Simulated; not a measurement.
Run report: Si$_{4}$C$_{5}$O, single-point calculation

Si$_{4}$C$_{5}$O (slab, 10 atoms in the cell), computed with DFT, LDA, plane waves, PAW, no spin polarisation.

The structure derives from an entry of the Crystallography Open Database. Figures and captions count atoms from 1; the log counts them from 0 in places.

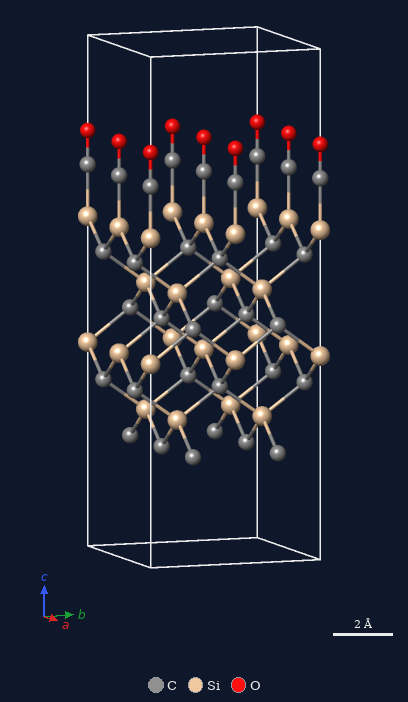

**Figure 1.** The structure (ball-and-stick view of the 2 × 2 repeat of the cell, with the vacuum cut short, seen slightly off an axis). An atom can appear more than once, as a periodic image.

## Input file
```yaml
crystal:
  lattice:
    - [3.0806203186, 0.0, 0.0]
    - [0.0, 3.0806203186, 0.0]
    - [0.0, 0.0, 27.7741463114]
  atoms:
    - { symbol: C, position: [0.0, 0.5, 0.3060400095] }
    - { symbol: Si, position: [0.5, 0.5, 0.3452550315] }
    - { symbol: C, position: [0.5, 0.0, 0.3844700535] }
    - { symbol: Si, position: [0.0, 0.0, 0.4236850755] }
    - { symbol: C, position: [0.0, 0.5, 0.4641135934] }
    - { symbol: Si, position: [0.5, 0.5, 0.5020257811] }
    - { symbol: C, position: [0.5, 0.0, 0.5423734241] }
    - { symbol: Si, position: [0.0, 0.0, 0.5794504595] }
    - { symbol: C, position: [0.0, 0.0, 0.6435129953] }
    - { symbol: O, position: [0.0, 0.0, 0.685497015] }
basis:
  ecutwfc: 420
kpoints:
  mp_grid: { grid: [9, 9, 1], shift: [0.5, 0.5, 0.0] }
hamiltonian:
  xc: lda
scf:
  occupations: { method: gaussian, width: 0.05 }
output:
  forces: true
  eigenvalues: true
efield:
  axis: 3
  dipole_correction: true
  ramp_width: 0.04
```

Command:
```bash
dft run input.yaml --threads 4 --pin off --max-ram 10240MiB --backend cpu --events-out ev --progress --plain --runs-dir out
```

## What the program printed
```
Engine: dft, x86_64-unknown-linux-gnu
Pseudopotentials: kind: paw
Pseudopotential: C, paw, valence charge 4, recommended cutoff 420 eV (normal), C.paw
Pseudopotential: Si, paw, valence charge 4, recommended cutoff 420 eV (normal), Si.paw
Pseudopotential: O, paw, valence charge 6, recommended cutoff 420 eV (normal), O.paw
Functional definition: SPW92
  exchange = slater_x
  correlation = pw_c
Crystal: 10 atoms, lattice volume = 263.583 Å³
Basis set: ecut = 420 eV, 5173 PW (Γ)
Bands: 31, of which v1, the nominal top of the filled ones, is band 21 counted from 1 (20 counted from 0)
Symmetry: 4 space group operations
Space group: Pmm2 (ITA 25), of the structure as read, at distance tolerance 6.4e-5 Å
k-points: 25 of 81
Non-local potential: C, projectors of the file, l = 0: 2, l = 1: 2, l = 2: 1
Non-local potential: Si, projectors of the file, l = 0: 2, l = 1: 2, l = 2: 2
Non-local potential: O, projectors of the file, l = 0: 2, l = 1: 2, l = 2: 1
PAW form: soft (Blöchl's): semilocal exchange-correlation on the pseudo side does not see the compensation charge
PAW frozen core: C, regenerated for the run's functional, and the local potential with it (the file was generated under x = pbe(κ = 0.804, μ = 0.2195149727645171), c = pbe(β = 0.06672455060314922))
PAW frozen core: Si, regenerated for the run's functional, and the local potential with it (the file was generated under x = pbe(κ = 0.804, μ = 0.2195149727645171), c = pbe(β = 0.06672455060314922))
PAW frozen core: O, regenerated for the run's functional, and the local potential with it (the file was generated under x = pbe(κ = 0.804, μ = 0.2195149727645171), c = pbe(β = 0.06672455060314922))
PAW one-centre angular grid: C, 110 points (default); XC on 64 Gauss nodes
PAW one-centre angular grid: Si, 110 points (default); XC on 64 Gauss nodes
PAW one-centre angular grid: O, 110 points (default); XC on 64 Gauss nodes
Initial density: superposition of atomic densities (neutral atoms: chi_scale 0, normalization atom), corrected by the library's trained network
Initial wavefunctions: pseudopotential atomic-orbital guess
Functional: x = slater, c = lda
SCF iter   1: F=—  HF=-4198.719151 eV  |F-HF|=—  |Δ(HF+E_count)|=         —  Δρ=6.59e-3  dr2=1.09e0  ethr=1.77e-3  p=0.063 e·Å  D=4.34e-2 V/Å  ΔV_dip=-1.20 eV  dr2_dipole=5.63e-1  V_vac-E_F(+/−)=6.25/7.46 eV  ⟨swp⟩=9.2  Hψ=5196  notcnv=0  defer=35
efield: sawtooth ramp at fractional position 0.9758 (placed from the atoms, in the widest stretch of the axis that holds none; the zero of the levels goes with the place), width 0.0400; the density the first Hamiltonian is built on has a dipole p = 0.063 e·Å; the dipole correction subtracts the counter field D = 4.34e-2 V/Å, which shifts the + side's vacuum level by -1.20 eV against the − side's; the planar-averaged density in the ramp window peaks in size at 2.9e-5 e/Å³
preconditioner: auto → LDOS  [metal: Δε(μ)=0.041 eV  Ē_g=10.580 eV  σ=0.050 eV  W_gap=0.38  n_scr=16 (ndim 8)  ℏωp=14.5 eV  f_vac=0.528  D(μ)=2.50/eV (n_scr^D=10)  β→1.0]
SCF iter   2: F=—  HF=-4198.706265 eV  |F-HF|=—  |Δ(HF+E_count)|=   1.29e-2  Δρ=7.60e-3  dr2=2.51e0  ethr=1.77e-3  p=0.095 e·Å  D=6.55e-2 V/Å  ΔV_dip=-1.82 eV  dr2_dipole=1.33e0  V_vac-E_F(+/−)=5.84/7.66 eV  ⟨swp⟩=2.0  Hψ=1069  notcnv=0  defer=101  recentre
SCF iter   3: F=—  HF=-4198.682556 eV  |F-HF|=—  |Δ(HF+E_count)|=   2.37e-2  Δρ=1.87e-3  dr2=1.11e-1  ethr=1.77e-3  p=0.081 e·Å  D=5.53e-2 V/Å  ΔV_dip=-1.54 eV  dr2_dipole=6.32e-2  V_vac-E_F(+/−)=6.00/7.54 eV  ⟨swp⟩=1.1  Hψ=669  notcnv=0  defer=101
SCF iter   4: F=—  HF=-4198.681310 eV  |F-HF|=—  |Δ(HF+E_count)|=   1.25e-3  Δρ=9.99e-4  dr2=9.78e-3  ethr=2.65e-4  p=0.090 e·Å  D=6.20e-2 V/Å  ΔV_dip=-1.72 eV  dr2_dipole=3.36e-3  V_vac-E_F(+/−)=5.91/7.63 eV  ⟨swp⟩=1.2  Hψ=889  notcnv=0  defer=110
SCF iter   5: F=—  HF=-4198.680594 eV  |F-HF|=—  |Δ(HF+E_count)|=   7.15e-4  Δρ=5.71e-4  dr2=5.40e-3  ethr=2.33e-5  p=0.092 e·Å  D=6.29e-2 V/Å  ΔV_dip=-1.75 eV  dr2_dipole=2.30e-3  V_vac-E_F(+/−)=5.90/7.64 eV  ⟨swp⟩=2.0  Hψ=1087  notcnv=0  defer=110
SCF iter   6: F=—  HF=-4198.680586 eV  |F-HF|=—  |Δ(HF+E_count)|=   8.36e-6  Δρ=3.23e-4  dr2=2.81e-3  ethr=1.29e-5  p=0.093 e·Å  D=6.39e-2 V/Å  ΔV_dip=-1.77 eV  dr2_dipole=1.43e-3  V_vac-E_F(+/−)=5.90/7.67 eV  ⟨swp⟩=1.1  Hψ=667  notcnv=0  defer=110
SCF iter   7: F=—  HF=-4198.680571 eV  |F-HF|=—  |Δ(HF+E_count)|=   1.53e-5  Δρ=8.75e-5  dr2=8.55e-5  ethr=6.68e-6  p=0.094 e·Å  D=6.42e-2 V/Å  ΔV_dip=-1.78 eV  dr2_dipole=3.92e-5  V_vac-E_F(+/−)=5.90/7.68 eV  ⟨swp⟩=1.2  Hψ=669  notcnv=0  defer=110
SCF iter   8: F=—  HF=-4198.680675 eV  |F-HF|=—  |Δ(HF+E_count)|=   1.05e-4  Δρ=2.66e-5  dr2=2.71e-6  ethr=2.03e-7  p=0.093 e·Å  D=6.41e-2 V/Å  ΔV_dip=-1.78 eV  dr2_dipole=3.83e-7  V_vac-E_F(+/−)=5.90/7.68 eV  ⟨swp⟩=2.2  Hψ=962  notcnv=0  defer=110
SCF iter   9: F=—  HF=-4198.680677 eV  |F-HF|=—  |Δ(HF+E_count)|=   1.68e-6  Δρ=8.62e-6  dr2=2.08e-6  ethr=6.45e-9  p=0.093 e·Å  D=6.40e-2 V/Å  ΔV_dip=-1.78 eV  dr2_dipole=5.19e-7  V_vac-E_F(+/−)=5.90/7.68 eV  ⟨swp⟩=2.2  Hψ=1147  notcnv=0  defer=110
SCF iter  10: F=—  HF=-4198.680677 eV  |F-HF|=—  |Δ(HF+E_count)|=   8.15e-8  Δρ=3.57e-6  dr2=1.44e-7  ethr=4.95e-9  p=0.093 e·Å  D=6.40e-2 V/Å  ΔV_dip=-1.78 eV  dr2_dipole=2.73e-11  V_vac-E_F(+/−)=5.90/7.67 eV  ⟨swp⟩=1.0  Hψ=665  notcnv=0  defer=110
SCF iter  11: F=-4198.680677 eV  HF=-4198.680677 eV  |F-HF|=8.96e-9  |Δ(HF+E_count)|=   3.88e-9  Δρ=1.56e-6  dr2=1.75e-8  ethr=2.38e-10  p=0.093 e·Å  D=6.39e-2 V/Å  ΔV_dip=-1.78 eV  dr2_dipole=9.74e-11  V_vac-E_F(+/−)=5.90/7.67 eV  ⟨swp⟩=16.8  Hψ=4681  notcnv=0
SCF 1 converged in 11 iterations: F = -4198.680677 eV  dr2 = 1.75e-8
  greatest PAW one-centre occupation: 0.884 electrons in one spin orbital (limit 2), on the O atom at site 9 (counted from 0), in its partial waves of l = 0
```

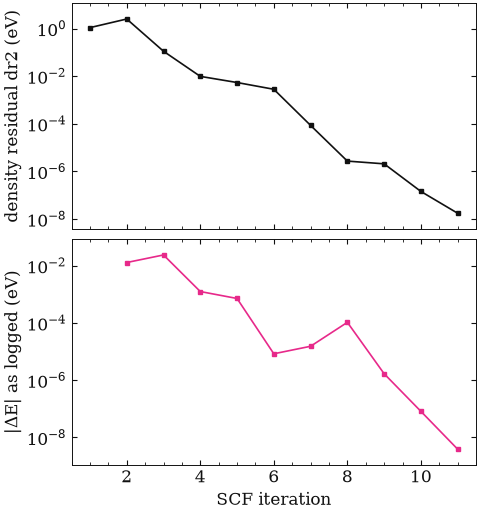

**Figure 2.** Convergence of the self-consistent field: density residual dr2 and size of the energy change against the SCF iteration. The residual comes down, with one marked jump up, by a factor of about 2.5, at step 2.

```
SCF converged after 11 iterations
Free energy (F): -4198.680677 eV
Harris-Foulkes:  -4198.680677 eV  (|F-HF|=8.96e-9)
Internal energy: -4198.674583 eV  (E = F + TS)
E sigma→0 (E₀):  -4198.677630 eV
Entropy (-TS):   -0.006094 eV (-0.609 meV/atom)
Fermi energy:    -0.410896 eV
Dipole field:    D = 0.063931 V/Å  (p = 0.093126 e·Å, saw-weighted, corrected)
Work function:   Φ+ = 5.8980 eV   Φ− = 7.6736 eV
Levels:          The Fermi level and band energies are counted from a zero that moves with the ramp; work functions are not
--- Per-component energies (eV) ---
  E_band       = -334.267213
  E_kinetic    = 785.629815
  E_local      = -26037.710719  (includes V_loc(G=0)·N_el)
  E_nonlocal   = 295.843221
  E_hartree    = 12641.293103
  E_xc         = -528.643323
  E_vxc        = -576.382899  (∫ρ·V_xc dr)
  E_paw        = -2549.064055  (= ΣΔE_a)
  E_vpaw       = -84.134677  (= ΣTr[D̂ρ^β])
  E_aug_tail   = 0.002509  (compensation charges beyond the density's cutoff)
  E_efield     = 0.002977  (sawtooth field / dipole correction)
  E_vefield    = -0.090659  (∫n·V_field dr)
  E_ewald      = 11193.223482
  E_core_change = 0.748407  (= ΣΔE_core)
  E_smearing   = -0.006094  (= −TS)
  E_closure    = -0.000000  (closes the sum)
  Σ components = -4198.680677   (vs F -4198.680677, Δ=0.00e0)
--- Forces (eV/Å), atoms counted from 1 ---
  atom   1  C      0.00000000     0.00000000     2.38298770
  atom   2  Si    -0.00000000     0.00000000    -2.37456729
  atom   3  C      0.00000000     0.00000000     0.91243622
  atom   4  Si    -0.00000000     0.00000000    -0.70841026
  atom   5  C      0.00000000     0.00000000     0.07650136
  atom   6  Si    -0.00000000     0.00000000    -0.09773478
  atom   7  C      0.00000000     0.00000000     0.10236850
  atom   8  Si    -0.00000000     0.00000000    -0.04942828
  atom   9  C      0.00000000     0.00000000     0.37365203
  atom  10  O     -0.00000000     0.00000000    -0.61827243
  max |Σ_I F_I| component: 4.67e-4 eV/Å
--- Band table (eV; the first three rows and the last of 25) ---
  k-point 0: bands = ["-24.2808", "-16.7345", "-15.4254", "-13.8814", "-12.0853", "-10.8907", "-8.8952", "-7.6290", "-6.7293", "-6.7214", "-5.6468", "-5.0680", "-4.7560", "-4.1018", "-3.8420", "-2.9657", "-2.8388", "-2.5072", "-0.9784", "-0.5707", "0.3918", "0.8872", "1.2183", "1.2491", "1.4872", "2.6520", "3.3157", "4.1238", "4.2498", "5.2250", "5.3317"]
  k-point 1: bands = ["-24.2481", "-16.4280", "-15.1408", "-13.6474", "-11.8981", "-10.8265", "-8.8269", "-7.6814", "-7.0572", "-6.6955", "-6.6169", "-5.5232", "-5.1479", "-4.7566", "-3.8780", "-3.6468", "-2.8879", "-2.7269", "-0.9347", "-0.6461", "-0.3792", "0.6921", "1.1801", "1.4032", "1.9261", "3.3701", "4.3044", "4.7233", "4.9283", "5.2951", "5.9671"]
  k-point 2: bands = ["-24.1972", "-15.8354", "-14.6092", "-13.2600", "-11.5848", "-10.8899", "-8.7417", "-8.4965", "-7.7019", "-7.4071", "-6.6361", "-6.4641", "-5.9386", "-4.6444", "-3.9890", "-3.7037", "-3.4174", "-2.5919", "-1.5856", "-0.9330", "-0.7746", "0.1704", "1.4044", "1.6422", "2.3644", "4.0091", "4.1832", "5.3347", "5.6397", "5.9467", "6.1102"]
  k-point 24: bands = ["-24.0004", "-12.4767", "-11.8631", "-11.1739", "-11.1736", "-9.4816", "-9.0716", "-9.0237", "-8.5638", "-7.9702", "-7.9612", "-7.8660", "-7.4365", "-6.1625", "-6.1620", "-5.8725", "-5.5178", "-4.8219", "-3.9770", "-3.3040", "-1.0685", "-1.0572", "-0.6244", "0.3263", "1.2838", "2.6272", "2.6618", "2.8476", "5.0033", "5.1425", "5.4725"]
```

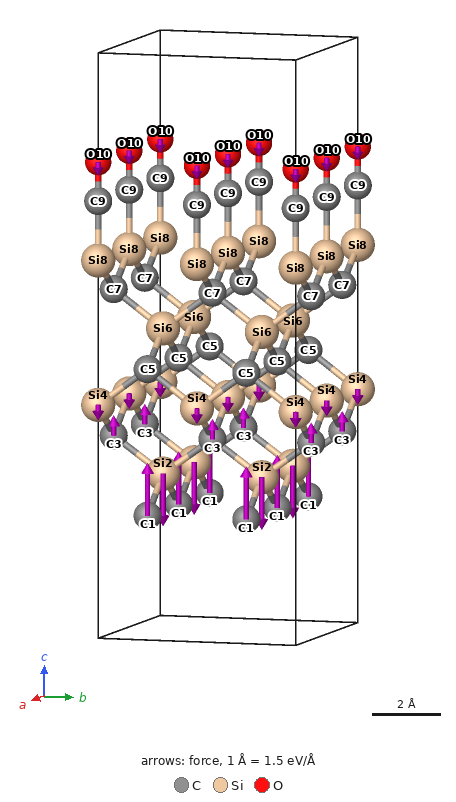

**Figure 3.** Forces on the atoms as pink arrows (ball-and-stick view of the 2 × 2 repeat of the cell, with the vacuum cut short, seen slightly off an axis; atoms are numbered from 1 in the order of the input); the smallest are left out. The largest act on C1 (2.38 eV/Å); Si2 (2.37 eV/Å); C3 (0.91 eV/Å). The geometry is not a stationary point of this energy.

## Summary

```tsv
quantity	value
outcome	converged
electrons treated	42
free energy	−4198.6807 eV
Fermi energy	−0.411 eV
gap on the k-point mesh	none (metallic)
largest force (length of the vector)	2.383 eV/Å
hardware	4 threads of Intel Xeon @ 2.50GHz (Skylake/Cascade Lake), 189 GiB of memory available, shared host
wall time	11 s (CPU time 40 s)
peak memory	0.58 GiB
```

## Notes

Settings chosen away from the usual ones: kpoints.mp_grid.shift set to [0.5, 0.5, 0.0]; hamiltonian.xc set to lda (from pbesol).
